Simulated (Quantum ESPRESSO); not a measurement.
# Monolayer MgAl2S4: surface electronic structure, part 2 of 7

Aim: the bands that angle-resolved photoemission would see on monolayer MgAl2S4, and the vacuum level.

Quantum ESPRESSO 7.5; DFT, PBEsol, plane waves, ultrasoft GBRV pseudopotentials, scalar-relativistic.

So far, gap on the k-mesh (eV): step 2 (the crystal that the slab is cut from) 1.89.

**3. Relaxing the atoms**

System of this step: MgAl2S4. The cell holds 7 atoms: 4 S, 2 Al and 1 Mg. Cell: a = 3.715 Å, b = 3.715 Å, c = 24.038 Å, α = 90.0°, β = 90.0°, γ = 120.0°. It derives from MgAl2S4. How the cell was made: sheets cut from a layered crystal; 1 sheet. Regions: L1, 1 atom (1 S); L2, 1 atom (1 Al); L3, 1 atom (1 S); mid, 1 atom (1 Mg); rest, 3 atoms (2 S and 1 Al). Vacuum lies along c.

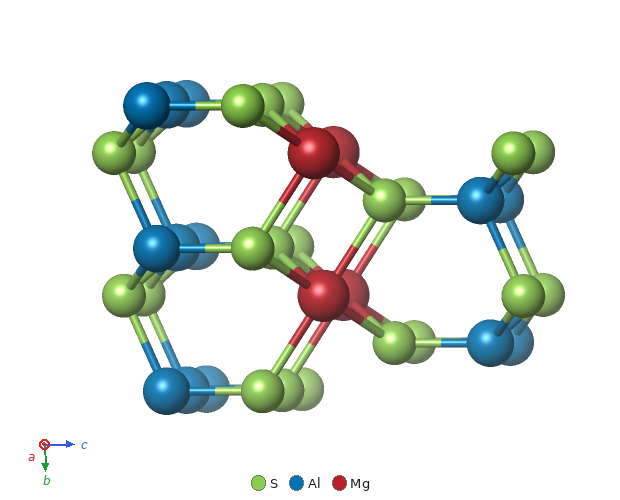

The cell of this step (sulfur green, aluminium blue, magnesium red). 2×2×1 cells are drawn. Some periodic images of atoms are drawn too.

The cut or typed positions aren't at rest, and spectra shift with geometry, so the relaxation comes first. A dispersion term is on.

File relax.in:

```
&control
  calculation = 'vc-relax'
  prefix = 'pes'
  outdir = './tmp'
  pseudo_dir = './pp'
  tprnfor = .true.
  nstep = 45
  forc_conv_thr = 0.00117
/
&system
  ibrav = 0
  nat = 7
  ntyp = 3
  ecutwfc = 40.0
  ecutrho = 200.0
  occupations = 'smearing'
  nbnd = 28
  smearing = 'fd'
  degauss = 0.00147
  vdw_corr = 'dft-d3'
  dftd3_version = 4
/
&electrons
  conv_thr = 7e-09
  mixing_beta = 0.3
  electron_maxstep = 120
  mixing_mode = 'local-TF'
/
&ions
/
&cell
  cell_dofree = '2Dxy'
/
ATOMIC_SPECIES
S 32.0600 s_pbesol_v1.4.uspp.F.UPF
Al 26.9815 al_pbesol_v1.uspp.F.UPF
Mg 24.3050 mg_pbesol_v1.4.uspp.F.UPF
CELL_PARAMETERS angstrom
 3.715231860 0.000000000 0.000000000
 -1.857615930 3.217485172 0.000000000
 0.000000000 0.000000000 24.038372245
ATOMIC_POSITIONS crystal
S 0.666666667 0.333333333 0.687998841
Al 0.333333333 0.666666667 0.647743261
S 0.333333333 0.666666667 0.557456132
Mg 0.666666667 0.333333333 0.500000000
S 0.000000000 0.000000000 0.442543868
Al 0.000000000 0.000000000 0.352256739
S 0.666666667 0.333333333 0.312001159
K_POINTS automatic
6 6 1 0 0 0
```

On the command line:

```console
$ OMP_NUM_THREADS=1 mpirun -n 8 pw.x -nk 4 -in relax.in > relax.out
```

What it wrote:

```text
[banner, memory and clock lines left out]
Program PWSCF v.7.5 starts

          URL

     Message from routine setup:
     using ibrav=0 with symmetry is DISCOURAGED, use correct ibrav instead

     bravais-lattice index     =            0
     lattice parameter (alat)  =       7.0208  a.u.
     unit-cell volume          =    1939.1175 (a.u.)^3
     number of atoms/cell      =            7
     number of atomic types    =            3
     number of electrons       =        40.00
     number of Kohn-Sham states=           28
     kinetic-energy cutoff     =      40.0000  Ry
     charge density cutoff     =     200.0000  Ry
     scf convergence threshold =      7.0E-09
     mixing beta               =       0.3000
     number of iterations used =            8  local-TF  mixing
     energy convergence thresh.=      1.0E-04
     force convergence thresh. =      1.2E-03
     press convergence thresh. =      5.0E-01
     Exchange-correlation= SLA  PW   PSX  PSC
                           (   1   4  10   8   0   0   0)
     nstep                     =           45

     celldm(1)=   7.020771  celldm(2)=   0.000000  celldm(3)=   0.000000
     celldm(4)=   0.000000  celldm(5)=   0.000000  celldm(6)=   0.000000

     crystal axes: (cart. coord. in units of alat)
               a(1) = (   1.000000   0.000000   0.000000 )
               a(2) = (  -0.500000   0.866025   0.000000 )
               a(3) = (   0.000000   0.000000   6.470221 )

     reciprocal axes: (cart. coord. in units 2 pi/alat)
               b(1) = (  1.000000  0.577350 -0.000000 )
               b(2) = (  0.000000  1.154701  0.000000 )
               b(3) = (  0.000000 -0.000000  0.154554 )

     PseudoPot. # 1 for S  read from file:
     ./pp/s_pbesol_v1.4.uspp.F.UPF
     Pseudo is Ultrasoft + core correction, Zval =  6.0
     Generated by new atomic code, or converted to UPF format
     Using radial grid of  907 points,  6 beta functions with:
                l(1) =   0
                l(2) =   0
                l(3) =   1
                l(4) =   1
                l(5) =   2
                l(6) =   2
     Q(r) pseudized with  8 coefficients,  rinner =    1.300   1.300   1.300
                                                       1.300   1.300

     PseudoPot. # 2 for Al read from file:
     ./pp/al_pbesol_v1.uspp.F.UPF
     Pseudo is Ultrasoft + core correction, Zval =  3.0
     Generated by new atomic code, or converted to UPF format
     Using radial grid of  893 points,  3 beta functions with:
                l(1) =   0
                l(2) =   1
                l(3) =   2
     Q(r) pseudized with  8 coefficients,  rinner =    0.900   0.900   0.900
                                                       0.900   0.900

     PseudoPot. # 3 for Mg read from file:
     ./pp/mg_pbesol_v1.4.uspp.F.UPF
     Pseudo is Ultrasoft, Zval = 10.0
     Generated by new atomic code, or converted to UPF format
     Using radial grid of  821 points,  7 beta functions with:
                l(1) =   0
                l(2) =   0
                l(3) =   0
                l(4) =   1
                l(5) =   1
                l(6) =   2
                l(7) =   2
     Q(r) pseudized with  8 coefficients,  rinner =    1.200   1.200   1.200
                                                       1.200   1.200

     atomic species   valence    mass     pseudopotential
     S                 6.00    32.06000     S ( 1.00)
     Al                3.00    26.98150     Al( 1.00)
     Mg               10.00    24.30500     Mg( 1.00)

     12 Sym. Ops., with inversion, found ( 6 have fractional translation)

   Cartesian axes

     site n.     atom                  positions (alat units)
         1        S      tau(   1) = (   0.5000000   0.2886751   4.4515047  )
         2        Al     tau(   2) = (  -0.0000000   0.5773503   4.1910422  )
         3        S      tau(   3) = (  -0.0000000   0.5773503   3.6068645  )
         4        Mg     tau(   4) = (   0.5000000   0.2886751   3.2351106  )
         5        S      tau(   5) = (   0.0000000   0.0000000   2.8633568  )
         6        Al     tau(   6) = (   0.0000000   0.0000000   2.2791790  )
         7        S      tau(   7) = (   0.5000000   0.2886751   2.0187165  )

     DFT-D3 Dispersion Correction (3-body terms):
       Reference C6 values for interpolation:

         atom   Coordination number   C6
         Mg         0.000          1366.75
         Mg         0.963           902.54
         Mg         1.950           351.12
         Al         0.000          1081.08
         Al         0.965           875.51
         Al         1.931           513.50
         Al         2.915           307.19
         S          0.000           268.01
         S          0.995           261.99
         S          1.990           251.62

       Values used:

         atom   Coordination number  R0_AB[au]  C6      C8
         S          3.052            3.128    251.62  12327.26
         Al         4.307            3.789    307.19  29441.30
         S          4.104            3.128    251.62  12327.25
         Mg         6.887            3.292    351.12  31436.69
         S          4.104            3.128    251.62  12327.25
         Al         4.307            3.789    307.19  29441.30
         S          3.052            3.128    251.62  12327.26

         Molecular C6 ( Ry / a.u.^6 ) =     13604.05

     number of k points=     7  Fermi-Dirac smearing, width (Ry)=  0.0015
                       cart. coord. in units 2pi/alat
        k(    1) = (   0.0000000   0.0000000   0.0000000), wk =   0.0555556
        k(    2) = (   0.0000000   0.1924501   0.0000000), wk =   0.3333333
        k(    3) = (   0.0000000   0.3849002   0.0000000), wk =   0.3333333
        k(    4) = (   0.0000000  -0.5773503   0.0000000), wk =   0.1666667
        k(    5) = (   0.1666667   0.2886751   0.0000000), wk =   0.3333333
        k(    6) = (   0.1666667   0.4811252   0.0000000), wk =   0.6666667
        k(    7) = (   0.3333333   0.5773503   0.0000000), wk =   0.1111111

     Dense  grid:    92557 G-vectors     FFT dimensions: (  36,  36, 216)

     Smooth grid:    66249 G-vectors     FFT dimensions: (  30,  30, 192)

     Initial potential from superposition of free atoms

     starting charge      39.6949, renormalised to      40.0000

     negative rho (up, down):  3.172E-04 0.000E+00
     Starting wfcs are   29 randomized atomic wfcs

     per-process dynamical memory:    62.4 Mb

     Self-consistent Calculation

     iteration #  1     ecut=    40.00 Ry     beta= 0.30
     Davidson diagonalization with overlap
[...]
atom   Coordination number   C6
         Mg         0.000          1366.75
         Mg         0.963           902.54
         Mg         1.950           351.12
         Al         0.000          1081.08
         Al         0.965           875.51
         Al         1.931           513.50
         Al         2.915           307.19
         S          0.000           268.01
         S          0.995           261.99
         S          1.990           251.62

       Values used:

         atom   Coordination number  R0_AB[au]  C6      C8
         S          3.099            3.128    251.62  12327.26
         Al         4.428            3.789    307.19  29441.29
         S          4.194            3.128    251.62  12327.25
         Mg         7.259            3.292    351.12  31436.69
         S          4.194            3.128    251.62  12327.25
         Al         4.428            3.789    307.19  29441.29
         S          3.099            3.128    251.62  12327.26

         Molecular C6 ( Ry / a.u.^6 ) =     13604.05

     number of k points=     7  Fermi-Dirac smearing, width (Ry)=  0.0015
                       cart. coord. in units 2pi/alat
        k(    1) = (   0.0000000   0.0000000   0.0000000), wk =   0.0555556
        k(    2) = (   0.0000000   0.1963713   0.0000000), wk =   0.3333333
        k(    3) = (   0.0000000   0.3927426   0.0000000), wk =   0.3333333
        k(    4) = (  -0.0000000  -0.5891139   0.0000000), wk =   0.1666667
        k(    5) = (   0.1700625   0.2945569   0.0000000), wk =   0.3333333
        k(    6) = (   0.1700625   0.4909282   0.0000000), wk =   0.6666667
        k(    7) = (   0.3401250   0.5891139   0.0000000), wk =   0.1111111

     Dense  grid:    89053 G-vectors     FFT dimensions: (  36,  36, 216)

     Smooth grid:    63669 G-vectors     FFT dimensions: (  27,  27, 192)

     Initial potential from superposition of free atoms

     starting charge      39.6949, renormalised to      40.0000

[...]
Starting wfcs are   29 randomized atomic wfcs

     per-process dynamical memory:    84.3 Mb

     Self-consistent Calculation

[...]
c_bands:  4 eigenvalues not converged
[...]
total energy              =    -235.19262761 Ry
[...]
iteration # 15     ecut=    40.00 Ry     beta= 0.30
     Davidson diagonalization with overlap
     ethr =  9.53E-09,  avg # of iterations =  4.4

[...]
total energy              =    -235.19262890 Ry
     estimated scf accuracy    <       0.00000025 Ry

     iteration # 16     ecut=    40.00 Ry     beta= 0.30
     Davidson diagonalization with overlap
     ethr =  6.23E-10,  avg # of iterations =  2.0

[...]
total energy              =    -235.19262934 Ry
     estimated scf accuracy    <       0.00000005 Ry

     iteration # 17     ecut=    40.00 Ry     beta= 0.30
     Davidson diagonalization with overlap
     ethr =  1.24E-10,  avg # of iterations =  2.4

     negative rho (up, down):  1.387E-04 0.000E+00

     total energy              =    -235.19262941 Ry
     estimated scf accuracy    <       0.00000003 Ry

     iteration # 18     ecut=    40.00 Ry     beta= 0.30
     Davidson diagonalization with overlap
     ethr =  6.73E-11,  avg # of iterations =  2.3

     negative rho (up, down):  1.518E-04 0.000E+00

     total energy              =    -235.19262941 Ry
     estimated scf accuracy    <       0.00000002 Ry

     iteration # 19     ecut=    40.00 Ry     beta= 0.30
     Davidson diagonalization with overlap
     ethr =  4.00E-11,  avg # of iterations =  1.4

     negative rho (up, down):  1.517E-04 0.000E+00

     total energy              =    -235.19262942 Ry
     estimated scf accuracy    <          1.9E-09 Ry

     iteration # 20     ecut=    40.00 Ry     beta= 0.30
     Davidson diagonalization with overlap
     ethr =  4.70E-12,  avg # of iterations =  3.7

     negative rho (up, down):  1.520E-04 0.000E+00

     total energy              =    -235.19262942 Ry
     estimated scf accuracy    <          4.8E-10 Ry

     iteration # 21     ecut=    40.00 Ry     beta= 0.30
     Davidson diagonalization with overlap
     ethr =  1.21E-12,  avg # of iterations =  2.7

     negative rho (up, down):  1.546E-04 0.000E+00

     total energy              =    -235.19262942 Ry
     estimated scf accuracy    <          2.3E-10 Ry

     iteration # 22     ecut=    40.00 Ry     beta= 0.30
     Davidson diagonalization with overlap
     ethr =  5.79E-13,  avg # of iterations =  2.0

     negative rho (up, down):  1.549E-04 0.000E+00

     End of self-consistent calculation

          k = 0.0000 0.0000 0.0000 (  7867 PWs)   bands (ev):

[...]
4.9712   4.9712   4.9991   5.1490

          k = 0.0000 0.1964 0.0000 (  7912 PWs)   bands (ev):

[...]
5.2534   5.3039   5.6198   5.6467

          k = 0.0000 0.3927 0.0000 (  7974 PWs)   bands (ev):

[...]
5.2727   5.5919   5.9758   6.1803

          k =-0.0000-0.5891 0.0000 (  7986 PWs)   bands (ev):

[...]
5.1144   5.4100   5.8297   6.0778

          k = 0.1701 0.2946 0.0000 (  7949 PWs)   bands (ev):

[...]
-5.5977  -5.2171  -4.2535  -3.8354  -3.4509  -3.3634  -3.0453  -2.1630
    -1.7973  -1.7365  -0.9669  -0.5878   3.8265   3.9110   4.2546   4.4508
     4.7484   5.1084   5.8888   5.9522

          k = 0.1701 0.4909 0.0000 (  7972 PWs)   bands (ev):

   -73.8798 -40.8593 -40.8560 -40.8284 -12.8638 -12.8610 -11.6743 -11.3919
    -6.2819  -6.2209  -4.3980  -4.1483  -3.9489  -3.7678  -3.4527  -2.5919
    -2.2060  -2.0220  -1.5603  -1.0103   3.0659   3.4334   4.0006   4.1565
     5.1197   5.4491   5.8075   6.3129

          k = 0.3401 0.5891 0.0000 (  7971 PWs)   bands (ev):

   -73.8798 -40.8581 -40.8581 -40.8282 -12.6744 -12.6743 -11.4430 -11.4430
    -6.1463  -6.1463  -5.0745  -5.0745  -3.7660  -3.5487  -3.5487  -3.1192
    -2.3132  -1.9294  -1.9294  -1.6074   3.4686   3.4686   4.6413   4.6413
     4.7673   6.5427   6.6143   7.0179

     the Fermi energy is     0.8665 ev

!    total energy              =    -235.19262943 Ry
     estimated scf accuracy    <          4.8E-11 Ry
     smearing contrib. (-TS)   =       0.00000000 Ry
     internal energy E=F+TS    =    -235.19262943 Ry

     The total energy is F=E-TS. E is the sum of the following terms:
     one-electron contribution =   -1346.42818235 Ry
     hartree contribution      =     677.96592220 Ry
     xc contribution           =     -58.82662855 Ry
     ewald contribution        =     492.20125489 Ry
     DFT-D3 Dispersion         =      -0.10499562 Ry

     convergence has been achieved in  22 iterations

     negative rho (up, down):  1.549E-04 0.000E+00

     Forces acting on atoms (cartesian axes, Ry/au):

     atom    1 type  1   force =     0.00000000    0.00000000   -0.00011666
     atom    2 type  2   force =     0.00000000    0.00000000   -0.00034878
     atom    3 type  1   force =    -0.00000000   -0.00000000   -0.00078350
     atom    4 type  3   force =     0.00000000    0.00000000    0.00000000
     atom    5 type  1   force =     0.00000000    0.00000000    0.00078350
     atom    6 type  2   force =     0.00000000    0.00000000    0.00034878
     atom    7 type  1   force =     0.00000000    0.00000000    0.00011666

     Total force =     0.001224     Total SCF correction =     0.000015

     Computing stress (Cartesian axis) and pressure

     negative rho (up, down):  1.549E-04 0.000E+00
          total   stress  (Ry/bohr**3)                   (kbar)     P=       -0.05
   0.00000264   0.00000000   0.00000000            0.39        0.00        0.00
   0.00000000   0.00000264   0.00000000            0.00        0.39        0.00
   0.00000000   0.00000000  -0.00000639            0.00        0.00       -0.94

     XML data file, charge density, pseudopotentials, collected wavefunctions

                                        0.00s GPU  (    1149 calls)
```

Wall time 3.6 min (8 MPI ranks of Arm Neoverse N1, shared host).

Step by step:

```tsv
step	energy less that of the first step (eV)	largest force (eV/Å)	volume (Å³)
1	0.0000	0.1536	287.35
2	-0.0175	0.1305	285.69
3	-0.0337	0.1451	283.88
4	-0.0521	0.1330	281.17
5	-0.0657	0.0817	277.14
6	-0.0666	0.0467	276.07
7	-0.0669	0.0374	275.94
8	-0.0671	0.0202	275.99
9	-0.0668	0.0201	275.99
```

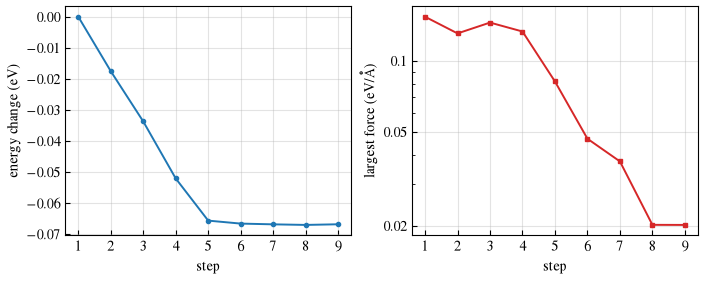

Energy and largest force along the relaxation.

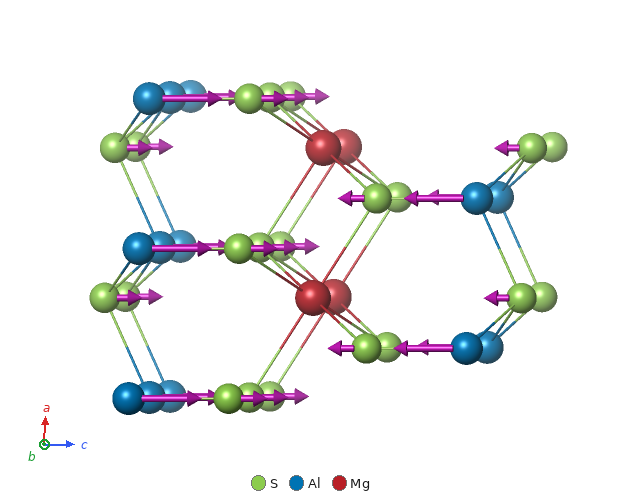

Displacements in the relaxation, exaggerated, measured against the changing cell; the longest in the cell stands for 0.03 Å. 2×2×1 cells are drawn. Some periodic images of atoms are drawn too.

```tsv
cell as run	before	after	change
a (Å)	3.715	3.641	-2.0 %
b (Å)	3.715	3.641	-2.0 %
```

The atoms that moved most (Å, along periodic axes as changes of fractional coordinates times the final cell, across vacuum about the mean position):

```tsv
atom	dx	dy	dz	length
Al2	0.000	0.000	-0.030	0.030
Al6	0.000	0.000	0.030	0.030
S3	0.000	0.000	-0.013	0.013
S5	0.000	0.000	0.013	0.013
S7	0.000	0.000	0.013	0.013
S1	0.000	0.000	-0.013	0.013
```

This step gave:

```
free energy       : -3199.9587 eV
Fermi energy      : 0.8665 eV
pressure          : -0.005 GPa
gap on the k-mesh : 1.970 eV
```

The relaxation ends with a largest force of 0.020 eV/Å.

(Continued in part 3 of 7.)

[Logs are printed without paths, hosts, clocks, repeated set-up lines and the standing remarks that a program may print on its own settings, such as how far it seeks lower states.]

[Hosts, paths, dates, database ids (printed as entryN), source tags and the programs' standing remarks are cut or masked in the printed files.]

[Maps of the electrostatic potential energy from the unnamed code leave out the sawtooth potential of an applied field or a dipole correction, so their vacuum need not be flat; work functions include it.]
